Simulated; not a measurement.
## Geometry relaxation of Ta2O5 (part 1 of 3)

- system: Ta2O5 (P1, 14 atoms in the cell)
- method: DFT r2SCAN, scalar-relativistic, plane waves, PAW, no spin polarisation

The structure derives from a Materials Project entry. It belongs to a series of runs on one base structure; here: all atoms moved at random, sigma 0.15 A a component; relaxed back. Figures and captions count atoms from 1; the log counts them from 0 in places.

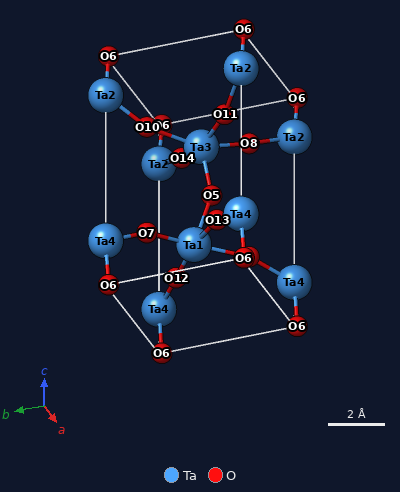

**Figure 1.** The structure as given in the input (ball-and-stick view of the cell of the calculation, seen at an oblique angle; atoms are numbered from 1 in the order of the input). An atom can appear more than once, as a periodic image.

### The input
```yaml
crystal:
  lattice:
    - [0.0, -5.2471117862, 0.0]
    - [-5.2471117862, 0.0, 0.0]
    - [0.0, 0.0, -9.5514212087]
  atoms:
    - { symbol: Ta, position: [0.5017484356, 0.546601837, 0.2752612936] }
    - { symbol: Ta, position: [0.9877157926, 0.99586074, 0.8267641285] }
    - { symbol: Ta, position: [0.5243757637, 0.4999114458, 0.7042655447] }
    - { symbol: Ta, position: [1.0064480791, 1.0034203594, 0.1968654356] }
    - { symbol: O, position: [0.5421721614, 0.4309265891, 0.4887362112] }
    - { symbol: O, position: [1.0022296456, 0.979755124, 0.0006345048] }
    - { symbol: O, position: [0.2166555128, 0.7811819298, 0.2696156767] }
    - { symbol: O, position: [0.7527652262, 0.2368982602, 0.7564208491] }
    - { symbol: O, position: [0.7229919556, 0.2257082956, 0.2504020789] }
    - { symbol: O, position: [0.2274591814, 0.7856220639, 0.735693493] }
    - { symbol: O, position: [0.2784012812, 0.232362786, 0.7410013588] }
    - { symbol: O, position: [0.772929792, 0.7837480432, 0.2395799401] }
    - { symbol: O, position: [0.2290405658, 0.2689673787, 0.2692274261] }
    - { symbol: O, position: [0.735066607, 0.7290351473, 0.7455320589] }
basis:
  ecutwfc: 500
kpoints:
  mp_grid: { grid: [4, 4, 4] }
hamiltonian:
  xc: r2scan
scf:
  occupations: { method: gaussian, width: 0.05 }
output:
  forces: true
  stress: true
  eigenvalues: true
  write_density: true
  write_potential: true
  elf: true
  volumetric_format: npy
relax:
  adjacent_minimum: "off"
  f_tol: 0.01
  max_steps: 80
  cell: { stress_tol: 0.1 }
```

Machine: 2 threads of AMD EPYC (Zen 5), 32 GiB of memory available, shared host.

Run as:
```bash
dft run input.yaml --threads 2 --pin off --max-ram 5120MiB --backend cpu --events-out ev --progress --plain --runs-dir out
```

### What the program printed
```
Engine: dft, x86_64-unknown-linux-gnu
Pseudopotentials: kind: paw
Pseudopotential: Ta, paw, valence charge 13, recommended cutoff 500 eV (meta_gga), Ta.paw
Pseudopotential: O, paw, valence charge 6, recommended cutoff 500 eV (meta_gga), O.paw
Functional definition: r2SCAN
  parameter k0 = 0.174
  parameter k1 = 0.065
  parameter a1 = 4.9479
  exchange = r2scan_x(k0 = k0, k1 = k1, a1 = a1)
  correlation = r2scan_c
Crystal: 14 atoms, lattice volume = 262.971 Å³
Basis set: ecut = 500 eV, 6695 PW (Γ), exchange–correlation on 160×160×288 points (64 copies of the dense FFT grid, shifted against one another)
Bands: 70, of which v1, the nominal top of the filled ones, is band 56 counted from 1 (55 counted from 0)
Symmetry: 1 space group operations
Space group: P1 (ITA 1), of the structure as read, at distance tolerance 6.4e-5 Å
k-points: 36 of 64 (time reversal used)
Non-local potential: Ta, projectors of the file, l = 0: 3, l = 1: 2, l = 2: 2, l = 3: 1
Non-local potential: O, projectors of the file, l = 0: 2, l = 1: 2, l = 2: 1
PAW form: soft (Blöchl's): semilocal exchange-correlation on the pseudo side does not see the compensation charge
PAW frozen core: Ta, regenerated for the run's functional (the file was generated under x = pbe(κ = 0.804, μ = 0.2195149727645171), c = pbe(β = 0.06672455060314922))
PAW frozen core: O, regenerated for the run's functional (the file was generated under x = pbe(κ = 0.804, μ = 0.2195149727645171), c = pbe(β = 0.06672455060314922))
PAW one-centre angular grid: Ta, 590 points (default); XC on 160 Gauss nodes
PAW one-centre angular grid: O, 302 points (default); XC on 160 Gauss nodes
Initial density: superposition of atomic densities (neutral atoms: chi_scale 0, normalization atom), corrected by the library's trained network
Initial wavefunctions: pseudopotential atomic-orbital guess
Functional: x = r2scan, c = r2scan; τ floored in thin density (d = 2e-4 eV/Å³)
SCF iter   1: F=—  HF=-45470.362631 eV  |F-HF|=—  |Δ(HF+E_count)|=         —  Δρ=1.32e-2  dr2=7.94e-1  dr2_τ=1.14e0  ethr=1.77e-3  ⟨swp⟩=6.0  Hψ=9387  notcnv=0  defer=28
preconditioner: auto → Resta (q_TF=auto, 2.367 Å⁻¹)  ε∞=4.0  [insulator: Δε(μ)=1.851 eV  Ē_g=11.828 eV  σ=0.050 eV  W_gap=1.00  n_scr=54 (ndim 8)  ℏωp=20.5 eV  f_vac=0.297  D(μ)=0.00/eV (n_scr^D=0)  ε∞_Penn≈4.0]
SCF iter   2: F=—  HF=-45470.448438 eV  |F-HF|=—  |Δ(HF+E_count)|=   8.58e-2  Δρ=8.17e-3  dr2=1.31e-1  dr2_τ=4.07e-2  ethr=7.09e-4  ⟨swp⟩=2.4  Hψ=4305  notcnv=0  defer=248
SCF iter   3: F=—  HF=-45470.440276 eV  |F-HF|=—  |Δ(HF+E_count)|=   8.16e-3  Δρ=3.54e-3  dr2=5.43e-2  dr2_τ=2.87e-3  ethr=1.17e-4  ⟨swp⟩=2.0  Hψ=3730  notcnv=0  defer=248
SCF iter   4: F=—  HF=-45470.436429 eV  |F-HF|=—  |Δ(HF+E_count)|=   3.85e-3  Δρ=2.13e-3  dr2=1.68e-2  dr2_τ=1.51e-3  ethr=4.85e-5  ⟨swp⟩=2.0  Hψ=3699  notcnv=0  defer=248
SCF iter   5: F=—  HF=-45470.434498 eV  |F-HF|=—  |Δ(HF+E_count)|=   1.93e-3  Δρ=6.53e-4  dr2=1.97e-3  dr2_τ=1.29e-4  ethr=1.50e-5  ⟨swp⟩=2.1  Hψ=4065  notcnv=0  defer=245
SCF iter   6: F=—  HF=-45470.435224 eV  |F-HF|=—  |Δ(HF+E_count)|=   7.25e-4  Δρ=4.34e-4  dr2=6.38e-4  dr2_τ=6.88e-5  ethr=1.76e-6  ⟨swp⟩=2.0  Hψ=3428  notcnv=0  defer=245
SCF iter   7: F=—  HF=-45470.435409 eV  |F-HF|=—  |Δ(HF+E_count)|=   1.85e-4  Δρ=1.52e-4  dr2=8.20e-5  dr2_τ=9.25e-6  ethr=5.70e-7  ⟨swp⟩=2.0  Hψ=3441  notcnv=0  defer=245
SCF iter   8: F=—  HF=-45470.435402 eV  |F-HF|=—  |Δ(HF+E_count)|=   6.94e-6  Δρ=5.91e-5  dr2=1.20e-5  dr2_τ=1.20e-6  ethr=7.32e-8  ⟨swp⟩=2.0  Hψ=3580  notcnv=0  defer=245
SCF iter   9: F=—  HF=-45470.435415 eV  |F-HF|=—  |Δ(HF+E_count)|=   1.31e-5  Δρ=3.02e-5  dr2=3.03e-6  dr2_τ=3.14e-7  ethr=1.07e-8  ⟨swp⟩=2.0  Hψ=3534  notcnv=0  defer=245
SCF iter  10: F=—  HF=-45470.435417 eV  |F-HF|=—  |Δ(HF+E_count)|=   1.30e-6  Δρ=1.60e-5  dr2=7.33e-7  dr2_τ=8.43e-8  ethr=2.71e-9  ⟨swp⟩=2.0  Hψ=3537  notcnv=0  defer=245
SCF iter  11: F=-45470.435417 eV  HF=-45470.435417 eV  |F-HF|=5.56e-8  |Δ(HF+E_count)|=   1.90e-7  Δρ=4.50e-6  dr2=9.14e-8  dr2_τ=9.53e-9  ethr=8.93e-11  ⟨swp⟩=15.3  Hψ=20073  notcnv=0
SCF 1 converged in 11 iterations: F = -45470.435417 eV  dr2 = 9.14e-8
  greatest PAW one-centre occupation: 0.998 electrons in one spin orbital (limit 2), on the Ta atom at site 1 (counted from 0), in its partial waves of l = 0
relax step   1: F+E_penalty+E_count = -45470.43541681 eV  Δ(F+E_penalty+E_count) = +0.000e0 eV  max|allowed force component| = 1.545e1 eV/Å  Δτ_max = 0.0000 Å  P = +5.429 GPa  Ω = 262.971 Å³  (11 SCF iters, dr2 threshold 1.00e-7 eV, accepted)
Crystal: 14 atoms, lattice volume = 263.046 Å³
Basis set: ecut = 500 eV, 6699 PW (Γ), exchange–correlation on 160×160×288 points (64 copies of the dense FFT grid, shifted against one another)
Initial density: handed on by an earlier stage of this run
Initial wavefunctions: those handed on with the density
iter 1 solved again at ethr=9.09e-4 eV; its pass at ethr=3.10e-3 eV (dr2=1.02e0 eV) is discarded
SCF iter   1: F=—  HF=-45475.063019 eV  |F-HF|=—  |Δ(HF+E_count)|=         —  Δρ=2.39e-2  dr2=1.05e0  dr2_τ=8.19e0  ethr=9.09e-4  ⟨swp⟩=2.1  Hψ=12815  notcnv=0
preconditioner: auto → Resta (q_TF=auto, 2.366 Å⁻¹)  ε∞=4.0  [insulator: Δε(μ)=1.899 eV  Ē_g=11.907 eV  σ=0.050 eV  W_gap=1.00  n_scr=54 (ndim 8)  ℏωp=20.5 eV  f_vac=0.309  D(μ)=0.00/eV (n_scr^D=0)  ε∞_Penn≈4.0]
SCF iter   2: F=—  HF=-45476.346432 eV  |F-HF|=—  |Δ(HF+E_count)|=    1.28e0  Δρ=1.08e-2  dr2=1.91e-1  dr2_τ=3.55e-2  ethr=9.09e-4  ⟨swp⟩=3.2  Hψ=5568  notcnv=0  defer=2
SCF iter   3: F=—  HF=-45476.354062 eV  |F-HF|=—  |Δ(HF+E_count)|=   7.63e-3  Δρ=5.38e-3  dr2=5.76e-2  dr2_τ=6.75e-3  ethr=1.71e-4  ⟨swp⟩=2.0  Hψ=4065  notcnv=0  defer=260
SCF iter   4: F=—  HF=-45476.358372 eV  |F-HF|=—  |Δ(HF+E_count)|=   4.31e-3  Δρ=1.42e-3  dr2=8.37e-3  dr2_τ=1.25e-3  ethr=5.14e-5  ⟨swp⟩=2.0  Hψ=3842  notcnv=0  defer=260
SCF iter   5: F=—  HF=-45476.360240 eV  |F-HF|=—  |Δ(HF+E_count)|=   1.87e-3  Δρ=5.92e-4  dr2=1.24e-3  dr2_τ=1.03e-4  ethr=7.48e-6  ⟨swp⟩=2.0  Hψ=3675  notcnv=0  defer=268
SCF iter   6: F=—  HF=-45476.361230 eV  |F-HF|=—  |Δ(HF+E_count)|=   9.91e-4  Δρ=4.31e-4  dr2=4.58e-4  dr2_τ=5.92e-5  ethr=1.10e-6  ⟨swp⟩=2.0  Hψ=3866  notcnv=0  defer=268
SCF iter   7: F=—  HF=-45476.361319 eV  |F-HF|=—  |Δ(HF+E_count)|=   8.88e-5  Δρ=1.13e-4  dr2=4.46e-5  dr2_τ=3.83e-6  ethr=4.09e-7  ⟨swp⟩=2.0  Hψ=3713  notcnv=0  defer=268
SCF iter   8: F=—  HF=-45476.361395 eV  |F-HF|=—  |Δ(HF+E_count)|=   7.57e-5  Δρ=5.95e-5  dr2=9.67e-6  dr2_τ=1.18e-6  ethr=3.98e-8  ⟨swp⟩=2.0  Hψ=3644  notcnv=0  defer=268
SCF iter   9: F=—  HF=-45476.361402 eV  |F-HF|=—  |Δ(HF+E_count)|=   6.87e-6  Δρ=2.56e-5  dr2=1.76e-6  dr2_τ=2.45e-7  ethr=8.64e-9  ⟨swp⟩=2.0  Hψ=3683  notcnv=0  defer=268
SCF iter  10: F=-45476.361404 eV  HF=-45476.361403 eV  |F-HF|=3.44e-7  |Δ(HF+E_count)|=   1.66e-6  Δρ=6.97e-6  dr2=2.19e-7  dr2_τ=2.15e-8  ethr=1.25e-9  ⟨swp⟩=17.1  Hψ=21717  notcnv=0
SCF 2 converged in 10 iterations: F = -45476.361404 eV  dr2 = 2.19e-7
[... from here on the iterations of each SCF are left out, up to the last one ...]
relax step   2: F+E_penalty+E_count = -45476.36140382 eV  Δ(F+E_penalty+E_count) = -5.926e0 eV  max|allowed force component| = 4.514e0 eV/Å  Δτ_max = 0.1948 Å  P = -0.209 GPa  Ω = 263.046 Å³  energy of the carried Pulay correction = -2.885e-5 eV  (10 SCF iters, dr2 threshold 1.40e-6 eV, accepted)
Crystal: 14 atoms, lattice volume = 261.639 Å³
Basis set: ecut = 500 eV, 6669 PW (Γ), exchange–correlation on 160×160×288 points (64 copies of the dense FFT grid, shifted against one another)
preconditioner: auto → Resta (q_TF=auto, 2.369 Å⁻¹)  ε∞=3.9  [insulator: Δε(μ)=2.140 eV  Ē_g=12.053 eV  σ=0.050 eV  W_gap=1.00  n_scr=54 (ndim 8)  ℏωp=20.5 eV  f_vac=0.310  D(μ)=0.00/eV (n_scr^D=0)  ε∞_Penn≈3.9]
SCF 3 converged in 9 iterations: F = -45477.857888 eV  dr2 = 5.95e-7
relax step   3: F+E_penalty+E_count = -45477.85788806 eV  Δ(F+E_penalty+E_count) = -1.496e0 eV  max|allowed force component| = 7.966e-1 eV/Å  Δτ_max = 0.2000 Å  P = +0.049 GPa  Ω = 261.639 Å³  energy of the carried Pulay correction = +5.169e-4 eV  (9 SCF iters, dr2 threshold 1.40e-6 eV, accepted)
Crystal: 14 atoms, lattice volume = 258.935 Å³
Basis set: ecut = 500 eV, 6603 PW (Γ), exchange–correlation on 160×160×288 points (64 copies of the dense FFT grid, shifted against one another)
preconditioner: auto → Resta (q_TF=auto, 2.373 Å⁻¹)  ε∞=4.0  [insulator: Δε(μ)=2.444 eV  Ē_g=11.996 eV  σ=0.050 eV  W_gap=1.00  n_scr=54 (ndim 8)  ℏωp=20.6 eV  f_vac=0.302  D(μ)=0.00/eV (n_scr^D=0)  ε∞_Penn≈4.0]
SCF 4 converged in 8 iterations: F = -45478.139186 eV  dr2 = 1.14e-6
relax step   4: F+E_penalty+E_count = -45478.13918594 eV  Δ(F+E_penalty+E_count) = -2.813e-1 eV  max|allowed force component| = 4.973e-1 eV/Å  Δτ_max = 0.2000 Å  P = -0.545 GPa  Ω = 258.935 Å³  energy of the carried Pulay correction = +1.574e-3 eV  (8 SCF iters, dr2 threshold 1.40e-6 eV, accepted)
Crystal: 14 atoms, lattice volume = 254.264 Å³
Basis set: ecut = 500 eV, 6487 PW (Γ), exchange–correlation on 160×160×288 points (64 copies of the dense FFT grid, shifted against one another)
preconditioner: auto → Resta (q_TF=auto, 2.380 Å⁻¹)  ε∞=4.0  [insulator: Δε(μ)=2.706 eV  Ē_g=11.975 eV  σ=0.050 eV  W_gap=1.00  n_scr=54 (ndim 8)  ℏωp=20.8 eV  f_vac=0.287  D(μ)=0.00/eV (n_scr^D=0)  ε∞_Penn≈4.0]
SCF 5 converged in 8 iterations: F = -45478.438256 eV  dr2 = 9.18e-7
relax step   5: F+E_penalty+E_count = -45478.43825636 eV  Δ(F+E_penalty+E_count) = -2.991e-1 eV  max|allowed force component| = 9.335e-1 eV/Å  Δτ_max = 0.2000 Å  P = -1.980 GPa  Ω = 254.264 Å³  energy of the carried Pulay correction = +3.426e-3 eV  (8 SCF iters, dr2 threshold 1.40e-6 eV, accepted)
Crystal: 14 atoms, lattice volume = 246.311 Å³
Basis set: ecut = 500 eV, 6259 PW (Γ), exchange–correlation on 160×160×288 points (64 copies of the dense FFT grid, shifted against one another)
preconditioner: auto → Resta (q_TF=auto, 2.392 Å⁻¹)  ε∞=4.0  [insulator: Δε(μ)=3.010 eV  Ē_g=12.121 eV  σ=0.050 eV  W_gap=1.00  n_scr=54 (ndim 8)  ℏωp=21.2 eV  f_vac=0.267  D(μ)=0.00/eV (n_scr^D=0)  ε∞_Penn≈4.0]
SCF 6 converged in 8 iterations: F = -45478.848847 eV  dr2 = 9.69e-7
relax step   6: F+E_penalty+E_count = -45478.84884749 eV  Δ(F+E_penalty+E_count) = -4.106e-1 eV  max|allowed force component| = 5.779e-1 eV/Å  Δτ_max = 0.2000 Å  P = -0.956 GPa  Ω = 246.311 Å³  energy of the carried Pulay correction = +6.656e-3 eV  (8 SCF iters, dr2 threshold 1.40e-6 eV, accepted)
Crystal: 14 atoms, lattice volume = 239.201 Å³
Basis set: ecut = 500 eV, 6059 PW (Γ), exchange–correlation on 160×160×288 points (64 copies of the dense FFT grid, shifted against one another)
preconditioner: auto → Resta (q_TF=auto, 2.404 Å⁻¹)  ε∞=4.1  [insulator: Δε(μ)=3.408 eV  Ē_g=12.251 eV  σ=0.050 eV  W_gap=1.00  n_scr=54 (ndim 8)  ℏωp=21.5 eV  f_vac=0.252  D(μ)=0.00/eV (n_scr^D=0)  ε∞_Penn≈4.1]
SCF 7 converged in 8 iterations: F = -45479.002893 eV  dr2 = 9.98e-7
relax step   7: F+E_penalty+E_count = -45479.00289250 eV  Δ(F+E_penalty+E_count) = -1.540e-1 eV  max|allowed force component| = 1.099e-1 eV/Å  Δτ_max = 0.1723 Å  P = +0.531 GPa  Ω = 239.201 Å³  energy of the carried Pulay correction = +9.632e-3 eV  (8 SCF iters, dr2 threshold 1.40e-6 eV, accepted)
Crystal: 14 atoms, lattice volume = 241.173 Å³
Basis set: ecut = 500 eV, 6131 PW (Γ), exchange–correlation on 160×160×288 points (64 copies of the dense FFT grid, shifted against one another)
preconditioner: auto → Resta (q_TF=auto, 2.401 Å⁻¹)  ε∞=4.0  [insulator: Δε(μ)=3.419 eV  Ē_g=12.252 eV  σ=0.050 eV  W_gap=1.00  n_scr=54 (ndim 8)  ℏωp=21.4 eV  f_vac=0.262  D(μ)=0.00/eV (n_scr^D=0)  ε∞_Penn≈4.0]
SCF 8 converged in 8 iterations: F = -45479.005787 eV  dr2 = 7.22e-8
relax step   8: F+E_penalty+E_count = -45479.00578714 eV  Δ(F+E_penalty+E_count) = -2.895e-3 eV  max|allowed force component| = 4.619e-2 eV/Å  Δτ_max = 0.0564 Å  P = -0.185 GPa  Ω = 241.173 Å³  energy of the carried Pulay correction = +8.799e-3 eV  (8 SCF iters, dr2 threshold 1.05e-6 eV, accepted)
Crystal: 14 atoms, lattice volume = 240.927 Å³
Basis set: ecut = 500 eV, 6127 PW (Γ), exchange–correlation on 160×160×288 points (64 copies of the dense FFT grid, shifted against one another)
preconditioner: auto → Resta (q_TF=auto, 2.401 Å⁻¹)  ε∞=4.0  [insulator: Δε(μ)=3.434 eV  Ē_g=12.270 eV  σ=0.050 eV  W_gap=1.00  n_scr=54 (ndim 8)  ℏωp=21.4 eV  f_vac=0.260  D(μ)=0.00/eV (n_scr^D=0)  ε∞_Penn≈4.0]
SCF 9 converged in 6 iterations: F = -45479.006469 eV  dr2 = 2.17e-7
relax step   9: F+E_penalty+E_count = -45479.00646856 eV  Δ(F+E_penalty+E_count) = -6.814e-4 eV  max|allowed force component| = 7.264e-3 eV/Å  Δτ_max = 0.0147 Å  P = -0.008 GPa  Ω = 240.927 Å³  energy of the carried Pulay correction = +8.902e-3 eV  (6 SCF iters, dr2 threshold 2.20e-7 eV, accepted)
Initial wavefunctions: pseudopotential atomic-orbital guess (no wavefunctions were taken with the density)
iter 1 solved again at ethr=9.76e-8 eV; its pass at ethr=3.10e-3 eV (dr2=1.09e-4 eV) is discarded
```

The r2SCAN cell relaxation behind this (14 atoms in its input) took 3.9 min (wall time) on 2 threads of AMD EPYC 9R45 (Zen 5). The machine was shared, and the program was a development build.
